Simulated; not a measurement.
## The complex V_Zn-H1 in ZnSe (F-43m) at charge 0

Wanted: the geometry of V_Zn-H1 at charge 0 in ZnSe (F-43m), and the states that it brings. We take a cell of 64 host atoms with 1 Zn taken out and 1 H put in.

Calculated with an electronic-structure code; plane-wave PAW DFT, LDA; relaxation and single points of a defect supercell.

**1. The starting structure**

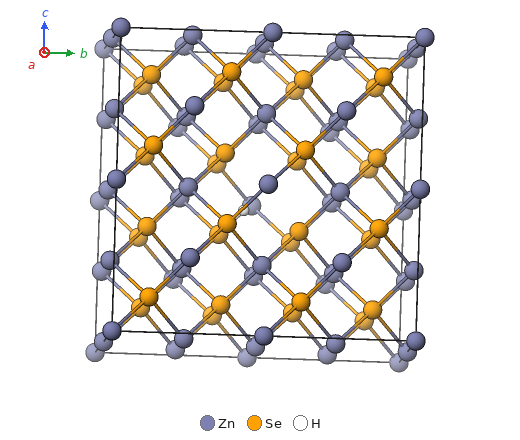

The starting structure, seen slightly off an axis (zinc blue, selenium orange, hydrogen white). Bonds to atoms that aren't drawn are left out. Some periodic images of atoms are drawn too.

The cell holds 64 atoms: 31 Zn, 32 Se and 1 H. Cell: a = 11.133 Å, b = 11.133 Å, c = 11.133 Å, α = 90.0°, β = 90.0°, γ = 90.0°. It derives from ZnSe (space group F-43m). Nearest the centre at fractional (0.500, 0.500, 0.500): H64 at 0.95 Å, Se8 at 2.41 Å, Se46 at 2.41 Å, Se31 at 2.41 Å, Se53 at 2.41 Å, Zn27 at 3.94 Å, Zn19 at 3.94 Å, Zn12 at 3.94 Å.

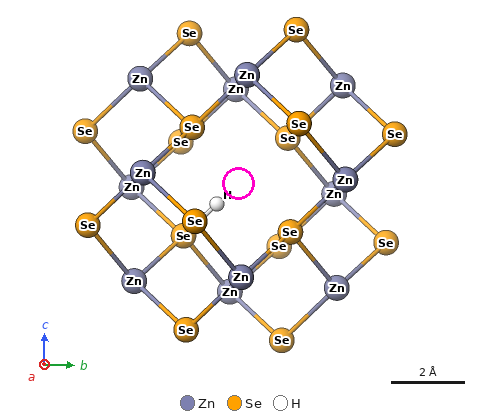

The atoms within 5 Å of the centre. A ring marks the centre wherever it is empty.

As a file:

```xyz
64
Lattice="11.1328 0.0000 0.0000 0.0000 0.0000 -11.1328 0.0000 11.1328 0.0000" Properties=species:S:1:pos:R:3 pbc="T T T"
Zn    0.0000    0.0000    0.0000
Zn    0.0000    2.7832   -2.7832
Zn    2.7832    2.7832    0.0000
Zn    2.7832    0.0000   -2.7832
Se    1.3916    4.1748   -1.3916
Se    1.3916    1.3916   -4.1748
Se    4.1748    1.3916   -1.3916
Se    4.1748    4.1748   -4.1748
Zn    0.0000    5.5664    0.0000
Zn    0.0000    8.3496   -2.7832
Zn    2.7832    8.3496    0.0000
Zn    2.7832    5.5664   -2.7832
Se    1.3916    9.7412   -1.3916
Se    1.3916    6.9580   -4.1748
Se    4.1748    6.9580   -1.3916
Se    4.1748    9.7412   -4.1748
Zn    0.0000    0.0000   -5.5664
Zn    0.0000    2.7832   -8.3496
Zn    2.7832    2.7832   -5.5664
Zn    2.7832    0.0000   -8.3496
Se    1.3916    4.1748   -6.9580
Se    1.3916    1.3916   -9.7412
Se    4.1748    1.3916   -6.9580
Se    4.1748    4.1748   -9.7412
Zn    0.0000    5.5664   -5.5664
Zn    0.0000    8.3496   -8.3496
Zn    2.7832    8.3496   -5.5664
Zn    2.7832    5.5664   -8.3496
Se    1.3916    9.7412   -6.9580
Se    1.3916    6.9580   -9.7412
Se    4.1748    6.9580   -6.9580
Se    4.1748    9.7412   -9.7412
Zn    5.5664    0.0000    0.0000
Zn    5.5664    2.7832   -2.7832
Zn    8.3496    2.7832    0.0000
Zn    8.3496    0.0000   -2.7832
Se    6.9580    4.1748   -1.3916
Se    6.9580    1.3916   -4.1748
Se    9.7412    1.3916   -1.3916
Se    9.7412    4.1748   -4.1748
Zn    5.5664    5.5664    0.0000
Zn    5.5664    8.3496   -2.7832
Zn    8.3496    8.3496    0.0000
Zn    8.3496    5.5664   -2.7832
Se    6.9580    9.7412   -1.3916
Se    6.9580    6.9580   -4.1748
Se    9.7412    6.9580   -1.3916
Se    9.7412    9.7412   -4.1748
Zn    5.5664    0.0000   -5.5664
Zn    5.5664    2.7832   -8.3496
Zn    8.3496    2.7832   -5.5664
Zn    8.3496    0.0000   -8.3496
Se    6.9580    4.1748   -6.9580
Se    6.9580    1.3916   -9.7412
Se    9.7412    1.3916   -6.9580
Se    9.7412    4.1748   -9.7412
Zn    5.5664    8.3496   -8.3496
Zn    8.3496    8.3496   -5.5664
Zn    8.3496    5.5664   -8.3496
Se    6.9580    9.7412   -6.9580
Se    6.9580    6.9580   -9.7412
Se    9.7412    6.9580   -6.9580
Se    9.7412    9.7412   -9.7412
H     5.0191    5.0191   -5.0191
```

Known beforehand: the electronic dielectric constant, 7.35, and the static one, 9.84, computed on the host (DFPT, PBEsol, on the LDA cell), and a cell off the functional's own equilibrium shifts the ionic part.

The cell's shortest repeat is 11.1 Å.

Spin is on, and the cell's moment is fixed at 1 μB.

**2. Relaxing the atoms, LDA**

Each atom starts 0.05 Å or so off its site in a random direction: a symmetric start keeps its symmetry, and would miss off-centre moves and Jahn–Teller distortions. Forces are taken at the zone centre alone. The electron count is odd, so at least one spin is unpaired; this run locks the moment at 1 μB.

q0_M1.relax_smeared/input.yaml

```yaml
crystal:
  lattice:
    - [5.56637731, 0.0, 0.0]
    - [0.0, 0.0, -5.56637731]
    - [0.0, 5.56637731, 0.0]
  atoms:
    - { symbol: Zn, position: [0.0, 0.0, 0.0] }
    - { symbol: Zn, position: [0.0, 0.5, 0.5] }
    - { symbol: Zn, position: [0.5, 0.0, 0.5] }
    - { symbol: Zn, position: [0.5, 0.5, 0.0] }
    - { symbol: Se, position: [0.25, 0.25, 0.75] }
    - { symbol: Se, position: [0.25, 0.75, 0.25] }
    - { symbol: Se, position: [0.75, 0.25, 0.25] }
    - { symbol: Se, position: [0.75, 0.75, 0.75] }
  supercell: [2, 2, 2]
  defects:
    - { vacancy: 56 }
    - { interstitial: { symbol: H, position: [0.450841, 0.450841, 0.450841] } }
basis:
  ecutwfc: 420
  xc_grid: 2
hamiltonian:
  xc: lda
kpoints:
  mp_grid: { grid: [1, 1, 1] }
magnetization:
  spin_polarized: true
  initial_magnetization: 1
  spin_locking: { lock_magnetization: hard }
scf:
  occupations: { method: fermi_dirac, width: 0.01 }
  max_iter: 100
output:
  forces: true
  charged_corrections:
    epsilon: 7.35
    static_epsilon: 9.84
    defect_position: [0.5, 0.5, 0.5]
relax:
  f_tol: 0.01
  max_steps: 80
  random_displacement: { amplitude: 0.05, seed: 9885 }
checkpoint:
  write: "../q0_M1.relax_smeared.run"
  compress: false
  write_wavefunctions: true
  write_every: 100000
```

Started as:

```
> dft run input.yaml --threads 4 --pin off --max-ram 14131MiB --backend cpu --events-out ev --progress --plain --runs-dir out
```

Numbers of over 12 decimals in the logs are rounded to 6 here.

The log of the run:

```text
[... repeated set-up lines and file paths are left out, and long positions are rounded to six places ...]
Engine: dft, aarch64-unknown-linux-gnu
Pseudopotentials: kind: paw
Pseudopotential: Zn, paw, valence charge 12, recommended cutoff 420 eV (normal), Zn.paw
Pseudopotential: Se, paw, valence charge 16, recommended cutoff 420 eV (normal), Se.paw
Pseudopotential: H, paw, valence charge 1, recommended cutoff 420 eV (normal), H.paw
Functional definition: SPW92
  exchange = slater_x
  correlation = pw_c
Crystal: 64 atoms, lattice volume = 1379.774 Å³
Basis set: ecut = 420 eV, 27081 PW (Γ), exchange–correlation on 150×150×150 points (8 copies of the dense FFT grid, shifted against one another)
Bands: 532, of which v1, the nominal top of the filled ones, is band 443 counted from 1 (442 counted from 0)
Symmetry: 1 space group operations
k-points: 1
Non-local potential: Zn, projectors of the file, l = 0: 2, l = 1: 2, l = 2: 3, l = 3: 1
Non-local potential: Se, projectors of the file, l = 0: 2, l = 1: 2, l = 2: 3, l = 3: 1
Non-local potential: H, projectors of the file, l = 0: 2, l = 1: 1
PAW form: soft (Blöchl's): semilocal exchange-correlation on the pseudo side does not see the compensation charge
PAW frozen core: Zn, regenerated for the run's functional, and the local potential with it (the file was generated under x = pbe(κ = 0.804, μ = 0.219515), c = pbe(β = 0.066725))
PAW frozen core: Se, regenerated for the run's functional, and the local potential with it (the file was generated under x = pbe(κ = 0.804, μ = 0.219515), c = pbe(β = 0.066725))
PAW one-centre angular grid: Zn, 590 points (default); XC on 64 Gauss nodes
PAW one-centre angular grid: Se, 590 points (default); XC on 64 Gauss nodes
PAW one-centre angular grid: H, 110 points (default); XC on 64 Gauss nodes
Initial density: superposition of atomic densities (chi_scale 0.1, normalization cell, long waves kept (reshape's long-wave potential 0.20 eV rms))
Starting moments: Σ|m| = 1 μB on 64 of 64 sites
Initial wavefunctions: pseudopotential atomic-orbital guess
Functional: x = slater, c = lda
SCF iter   1: F=—  HF=-272961.497187 eV  |F-HF|=—  |Δ(HF+E_count)|=         —  Δρ=2.76e-2 (↑2.65e-2 ↓2.76e-2)  dr2=2.92e1  dr2_m=5.93e-2  M=1.000 μB ∫|m|=1.038 μB  β_m=0.30  ethr=3.10e-3  ⟨swp⟩=5.0  Hψ=3874  notcnv=0  defer=106
preconditioner: auto → Resta (q_TF=auto, 2.534 Å⁻¹)  ε∞=4.8  [insulator: Δε(μ)=0.062 eV  Ē_g=12.144 eV  σ=0.010 eV  W_gap=0.91  n_scr=388 (ndim 8)  ℏωp=23.8 eV  f_vac=0.040  D(μ)=8.30/eV (n_scr^D=26)  ε∞_Penn≈4.8]
spin=Collinear: Resta preconditioning applied to the charge; magnetization (m = ρ↑ − ρ↓) channel mixes plain (no charge-response kernel on spin).
SCF iter   2: F=—  HF=-272954.452727 eV  |F-HF|=—  |Δ(HF+E_count)|=    7.04e0  Δρ=1.47e-2 (↑1.46e-2 ↓1.47e-2)  dr2=9.45e0  dr2_m=1.72e-2  M=1.000 μB ∫|m|=1.041 μB  β_m=0.43  ethr=3.10e-3  ⟨swp⟩=2.0  Hψ=1628  notcnv=0  defer=162
SCF iter   3: F=—  HF=-272951.234148 eV  |F-HF|=—  |Δ(HF+E_count)|=    3.22e0  Δρ=6.47e-3 (↑6.47e-3 ↓6.36e-3)  dr2=2.14e0  dr2_m=2.33e-3  M=1.000 μB ∫|m|=1.057 μB  β_m=0.52  ethr=1.07e-3  ⟨swp⟩=3.0  Hψ=1484  notcnv=0  defer=162
SCF iter   4: F=—  HF=-272950.542609 eV  |F-HF|=—  |Δ(HF+E_count)|=   6.92e-1  Δρ=2.16e-3 (↑2.09e-3 ↓2.16e-3)  dr2=2.59e-1  dr2_m=1.02e-4  M=1.000 μB ∫|m|=1.073 μB  β_m=0.76  ethr=2.42e-4  ⟨swp⟩=2.0  Hψ=1736  notcnv=0  defer=162
SCF iter   5: F=—  HF=-272950.545558 eV  |F-HF|=—  |Δ(HF+E_count)|=   2.95e-3  Δρ=7.39e-4 (↑5.67e-4 ↓7.39e-4)  dr2=5.13e-2  dr2_m=6.24e-4  M=1.000 μB ∫|m|=1.079 μB  β_m=0.68  ethr=2.92e-5  ⟨swp⟩=3.0  Hψ=1516  notcnv=0  defer=162
SCF iter   6: F=—  HF=-272950.534254 eV  |F-HF|=—  |Δ(HF+E_count)|=   1.13e-2  Δρ=3.83e-4 (↑3.70e-4 ↓3.83e-4)  dr2=2.42e-2  dr2_m=1.79e-5  M=1.000 μB ∫|m|=1.078 μB  β_m=0.84  ethr=5.80e-6  ⟨swp⟩=2.0  Hψ=1804  notcnv=0  defer=162
SCF iter   7: F=—  HF=-272950.535653 eV  |F-HF|=—  |Δ(HF+E_count)|=   1.40e-3  Δρ=3.39e-4 (↑3.16e-4 ↓3.39e-4)  dr2=1.19e-2  dr2_m=3.21e-5  M=1.000 μB ∫|m|=1.078 μB  β_m=0.73  ethr=2.74e-6  ⟨swp⟩=3.0  Hψ=1422  notcnv=0  defer=162
SCF iter   8: F=—  HF=-272950.532720 eV  |F-HF|=—  |Δ(HF+E_count)|=   2.93e-3  Δρ=1.52e-4 (↑1.50e-4 ↓1.52e-4)  dr2=4.01e-3  dr2_m=1.01e-6  M=1.000 μB ∫|m|=1.078 μB  β_m=0.70  ethr=1.34e-6  ⟨swp⟩=2.0  Hψ=1420  notcnv=0  defer=162
SCF iter   9: F=—  HF=-272950.531944 eV  |F-HF|=—  |Δ(HF+E_count)|=   7.76e-4  Δρ=6.16e-5 (↑5.99e-5 ↓6.16e-5)  dr2=1.74e-3  dr2_m=7.36e-7  M=1.000 μB ∫|m|=1.078 μB  β_m=0.85  ethr=4.53e-7  ⟨swp⟩=2.0  Hψ=1403  notcnv=0  defer=162
SCF iter  10: F=—  HF=-272950.530854 eV  |F-HF|=—  |Δ(HF+E_count)|=   1.09e-3  Δρ=6.36e-5 (↑5.42e-5 ↓6.36e-5)  dr2=6.83e-4  dr2_m=3.99e-6  M=1.000 μB ∫|m|=1.078 μB  β_m=0.79  ethr=1.97e-7  ⟨swp⟩=2.0  Hψ=1950  notcnv=0  defer=162
SCF iter  11: F=—  HF=-272950.530714 eV  |F-HF|=—  |Δ(HF+E_count)|=   1.40e-4  Δρ=3.97e-5 (↑3.80e-5 ↓3.97e-5)  dr2=2.05e-4  dr2_m=2.66e-7  M=1.000 μB ∫|m|=1.078 μB  β_m=0.87  ethr=7.72e-8  ⟨swp⟩=2.0  Hψ=1788  notcnv=0  defer=162
SCF iter  12: F=—  HF=-272950.530705 eV  |F-HF|=—  |Δ(HF+E_count)|=   9.38e-6  Δρ=2.29e-5 (↑2.12e-5 ↓2.29e-5)  dr2=4.50e-5  dr2_m=1.21e-7  M=1.000 μB ∫|m|=1.078 μB  β_m=0.72  ethr=2.32e-8  ⟨swp⟩=2.0  Hψ=1490  notcnv=0  defer=162
SCF iter  13: F=—  HF=-272950.530694 eV  |F-HF|=—  |Δ(HF+E_count)|=   1.02e-5  Δρ=9.85e-6 (↑9.22e-6 ↓9.85e-6)  dr2=2.19e-5  dr2_m=2.37e-8  M=1.000 μB ∫|m|=1.078 μB  β_m=0.71  ethr=5.08e-9  ⟨swp⟩=2.0  Hψ=2108  notcnv=0  defer=162
SCF iter  14: F=—  HF=-272950.530692 eV  |F-HF|=—  |Δ(HF+E_count)|=   2.75e-6  Δρ=5.23e-6 (↑5.05e-6 ↓5.23e-6)  dr2=1.28e-5  dr2_m=9.55e-9  M=1.000 μB ∫|m|=1.078 μB  β_m=0.74  ethr=2.48e-9  ⟨swp⟩=2.0  Hψ=1162  notcnv=0  defer=162
SCF iter  15: F=—  HF=-272950.530690 eV  |F-HF|=—  |Δ(HF+E_count)|=   1.37e-6  Δρ=4.67e-6 (↑4.06e-6 ↓4.67e-6)  dr2=6.24e-6  dr2_m=1.35e-8  M=1.000 μB ∫|m|=1.078 μB  β_m=0.70  ethr=1.45e-9  ⟨swp⟩=2.0  Hψ=1719  notcnv=0  defer=162
SCF iter  16: F=-272950.530688 eV  HF=-272950.530689 eV  |F-HF|=7.72e-7  |Δ(HF+E_count)|=   1.45e-6  Δρ=2.27e-6 (↑1.89e-6 ↓2.27e-6)  dr2=8.77e-7  dr2_m=4.31e-9  M=1.000 μB ∫|m|=1.078 μB  ethr=2.82e-10  ⟨swp⟩=3.0  Hψ=3514  notcnv=0
SCF 1 converged in 16 iterations: F = -272950.530688 eV  dr2 = 8.77e-7
  greatest PAW one-centre occupation: 1.000 electrons in one spin orbital (limit 2), on the Se atom at site 7 (counted from 0), in its partial waves of l = 2
relax step   1: F+E_penalty+E_count = -272950.53068799 eV  Δ(F+E_penalty+E_count) = +0.000e0 eV  max|allowed force component| = 9.537e-1 eV/Å  Δτ_max = 0.0000 Å  (16 SCF iters, dr2 threshold 2.50e-6 eV, accepted)
[... the SCF cycles and remarks between the steps are left out from here to the last step ...]
relax step   2: F+E_penalty+E_count = -272951.33164009 eV  Δ(F+E_penalty+E_count) = -8.010e-1 eV  max|allowed force component| = 3.466e-1 eV/Å  Δτ_max = 0.1559 Å  (8 SCF iters, dr2 threshold 5.68e-5 eV, accepted)
relax step   3: F+E_penalty+E_count = -272951.48881475 eV  Δ(F+E_penalty+E_count) = -1.572e-1 eV  max|allowed force component| = 7.935e-2 eV/Å  Δτ_max = 0.0879 Å  (10 SCF iters, dr2 threshold 7.51e-6 eV, accepted)
relax step   4: F+E_penalty+E_count = -272951.49425760 eV  Δ(F+E_penalty+E_count) = -5.443e-3 eV  max|allowed force component| = 3.235e-2 eV/Å  Δτ_max = 0.0262 Å  (10 SCF iters, dr2 threshold 3.94e-7 eV, accepted)
SCF iter   1: F=—  HF=-272951.495774 eV  |F-HF|=—  |Δ(HF+E_count)|=         —  Δρ=1.55e-4 (↑1.50e-4 ↓1.55e-4)  dr2=6.60e-4  dr2_m=3.85e-6  M=1.000 μB ∫|m|=1.077 μB  β_m=0.30  ethr=7.92e-7  ⟨swp⟩=6.0  Hψ=2968  notcnv=0  defer=162
SCF iter   2: F=—  HF=-272951.495647 eV  |F-HF|=—  |Δ(HF+E_count)|=   1.27e-4  Δρ=1.11e-4 (↑1.07e-4 ↓1.11e-4)  dr2=3.52e-4  dr2_m=1.86e-6  M=1.000 μB ∫|m|=1.077 μB  β_m=0.65  ethr=7.46e-8  ⟨swp⟩=1.0  Hψ=1224  notcnv=0  defer=162
SCF iter   3: F=—  HF=-272951.495523 eV  |F-HF|=—  |Δ(HF+E_count)|=   1.24e-4  Δρ=1.07e-5 (↑1.07e-5 ↓1.06e-5)  dr2=1.19e-5  dr2_m=3.50e-9  M=1.000 μB ∫|m|=1.077 μB  β_m=0.78  ethr=3.98e-8  ⟨swp⟩=2.0  Hψ=1788  notcnv=0  defer=162
SCF iter   4: F=—  HF=-272951.494589 eV  |F-HF|=—  |Δ(HF+E_count)|=   9.34e-4  Δρ=9.10e-6 (↑8.85e-6 ↓9.10e-6)  dr2=6.00e-6  dr2_m=6.71e-9  M=1.000 μB ∫|m|=1.077 μB  β_m=0.69  ethr=1.35e-9  ⟨swp⟩=2.0  Hψ=1788  notcnv=0  defer=162
SCF iter   5: F=—  HF=-272951.494588 eV  |F-HF|=—  |Δ(HF+E_count)|=   1.65e-6  Δρ=2.41e-6 (↑2.36e-6 ↓2.41e-6)  dr2=2.64e-6  dr2_m=1.19e-9  M=1.000 μB ∫|m|=1.077 μB  β_m=0.79  ethr=6.78e-10  ⟨swp⟩=2.0  Hψ=1468  notcnv=0  defer=162
SCF iter   6: F=—  HF=-272951.494588 eV  |F-HF|=—  |Δ(HF+E_count)|=   2.54e-7  Δρ=1.29e-6 (↑1.29e-6 ↓1.29e-6)  dr2=1.26e-6  dr2_m=1.01e-10  M=1.000 μB ∫|m|=1.077 μB  β_m=0.87  ethr=2.99e-10  ⟨swp⟩=2.0  Hψ=1492  notcnv=0  defer=162
SCF iter   7: F=—  HF=-272951.494587 eV  |F-HF|=—  |Δ(HF+E_count)|=   1.59e-7  Δρ=9.41e-7 (↑8.66e-7 ↓9.41e-7)  dr2=3.39e-7  dr2_m=3.00e-10  M=1.000 μB ∫|m|=1.077 μB  β_m=0.80  ethr=1.43e-10  ⟨swp⟩=2.0  Hψ=1788  notcnv=0  defer=162
SCF iter   8: F=-272951.494587 eV  HF=-272951.494587 eV  |F-HF|=7.90e-8  |Δ(HF+E_count)|=   7.69e-8  Δρ=5.49e-7 (↑5.22e-7 ↓5.49e-7)  dr2=9.81e-8  dr2_m=1.09e-10  M=1.000 μB ∫|m|=1.077 μB  ethr=1.13e-11  ⟨swp⟩=5.0  Hψ=3475  notcnv=0
SCF 5 converged in 8 iterations: F = -272951.494587 eV  dr2 = 9.81e-8
relax step   5: F+E_penalty+E_count = -272951.49458723 eV  Δ(F+E_penalty+E_count) = -3.296e-4 eV  max|allowed force component| = 8.247e-3 eV/Å  Δτ_max = 0.0096 Å  (8 SCF iters, accepted)
NSCF: frozen V_eff on 1 k-points
the band table was solved once a step of the walk had ended and its energy, with any forces and stress, was formed, with the checks that follow a solve (3305 applications of the Hamiltonian). They found nothing against the state; [...]
SCF converged after 8 iterations
Stability checked in part: among states of this total moment the steps that led to this state did not find it unstable. No probe was made; neither looks for a lower state of another moment (fixed_total_moment; see scf.lower_state_search)
Magnetization: 1.0000 μB (443.0000 up, 442.0000 down)
Absolute magnetization: 1.0437 μB (∫|ρ↑−ρ↓|, with the PAW one-centre terms)
Spin contamination: 0.0001 ħ² per cell (⟨S²⟩ above its minimum at these occupations)
Per-site moments (μB) at R_I (Å): [(0.00283783, 0.992732), (0.00308573, 0.990658), (0.00307578, 0.990589), [... 61 left out ...]
Free energy (F): -272951.494587 eV
Harris-Foulkes:  -272951.494587 eV  (|F-HF|=7.90e-8)
Internal energy: -272951.480720 eV  (E = F + TS)
E sigma→0 (E₀):  -272951.487654 eV
Entropy (-TS):   -0.013867 eV (-0.217 meV/atom)
Fermi energy:    7.171624 (↑ 7.761743, ↓ 7.171445) eV
--- Per-component energies (eV) ---
  E_band       = -12193.517185
  E_kinetic    = 7951.327717
  E_local      = -137387.473189  (includes V_loc(G=0)·N_el)
  E_nonlocal   = 260.645492
  E_hartree    = 63660.525097
  E_xc         = -7542.747211
  E_vxc        = -4846.047926  (∫ρ·V_xc dr)
  E_paw        = -112900.554979  (= ΣΔE_a)
  E_vpaw       = -5492.989701  (= ΣTr[D̂ρ^β])
  E_aug_tail   = -0.031317  (compensation charges beyond the density's cutoff)
  E_ewald      = -87112.399303
  E_core_change = 119.226974  (= ΣΔE_core)
  E_smearing   = -0.013867  (= −TS)
  E_closure    = 0.000000  (closes the sum)
  Σ components = -272951.494587   (vs F -272951.494587, Δ=0.00e0)
--- Forces (eV/Å), atoms counted from 1 ---
  atom   1  Zn     0.00187521     0.00120061    -0.00264759
  atom   2  Zn     0.00218665    -0.00041341     0.00208686
  [... 5 atoms left out ...]
  atom   8  Se     0.00416782     0.00432321    -0.00432118
  [... 3 atoms left out ...]
  atom  12  Zn    -0.00227530    -0.00086099     0.00225258
  [... 6 atoms left out ...]
  atom  19  Zn    -0.00269056    -0.00152845     0.00308914
  [... 7 atoms left out ...]
  atom  27  Zn    -0.00128013     0.00159166     0.00443816
  [... 3 atoms left out ...]
  atom  31  Se     0.00160831     0.00206450     0.00005741
  [... 10 atoms left out ...]
  atom  42  Zn    -0.00537479     0.00148777     0.00200549
  [... 1 atom left out ...]
  atom  44  Zn     0.00129473    -0.00486712     0.00114071
  [... 1 atom left out ...]
  atom  46  Se     0.00239338     0.00276621    -0.00198327
  [... 6 atoms left out ...]
  atom  53  Se     0.00179170     0.00128378    -0.00031231
  [... 10 atoms left out ...]
  atom  64  H     -0.00824744    -0.00763192     0.00579320
  max |Σ_I F_I| component: 2.88e-5 eV/Å
--- Band table (eV) ---
  k-point 0 ↑: bands = ["-40.8293", "-40.7842", "-40.7841", "-40.7035", [... 524 left out ...] "14.1115", "14.1649", "14.1650", "14.3269"]
  k-point 0 ↓: bands = ["-40.8276", "-40.7820", "-40.7820", "-40.7002", [... 524 left out ...] "14.1182", "14.1729", "14.1730", "14.3341"]
--- Relaxed structure (5 steps of the walk, 5 accepted, 0 SCFs on fresh bases) ---
  F+E_penalty+E_count = -272951.49458723 eV   max|allowed force component| = 8.247e-3 eV/Å
  atoms:
    - { symbol: Zn, position: [0.000530, -0.000206, -0.000159] }
    - { symbol: Zn, position: [-0.000380, 0.251210, 0.251219] }
    [... 5 atoms left out ...]
    - { symbol: Se, position: [0.366575, 0.365796, 0.365863] }
    [... 3 atoms left out ...]
    - { symbol: Zn, position: [0.246480, 0.245700, 0.507312] }
    [... 6 atoms left out ...]
    - { symbol: Zn, position: [0.246511, 0.507382, 0.245818] }
    [... 7 atoms left out ...]
    - { symbol: Zn, position: [0.256200, 0.506395, 0.746834] }
    [... 3 atoms left out ...]
    - { symbol: Se, position: [0.383527, 0.615703, 0.615701] }
    [... 10 atoms left out ...]
    - { symbol: Zn, position: [0.507240, 0.255424, 0.746845] }
    [... 1 atom left out ...]
    - { symbol: Zn, position: [0.747543, 0.255413, 0.506515] }
    [... 1 atom left out ...]
    - { symbol: Se, position: [0.616330, 0.382815, 0.615624] }
    [... 6 atoms left out ...]
    - { symbol: Se, position: [0.616359, 0.615724, 0.382836] }
    [... 10 atoms left out ...]
    - { symbol: H, position: [0.444512, 0.443240, 0.443701] }
```

The job ended after 3.6 min (4 threads of Arm Neoverse V2, shared host; peak memory 4 GiB).

(Part 1 of 2 ends here.)

[Logs are printed without paths, hosts, clocks, repeated set-up lines and the standing remarks that a program may print on its own settings, such as how far it seeks lower states.]

[Hosts, paths, dates, database ids (printed as entryN), source tags and the programs' standing remarks are cut or masked in the printed files.]

[A defect's name tells the site on which it was built; relaxed atoms can leave that site.]

[For some hosts the program warned that the k-mesh of the response run may be too coarse for force constants and the static dielectric constant; such warnings are not shown here.]
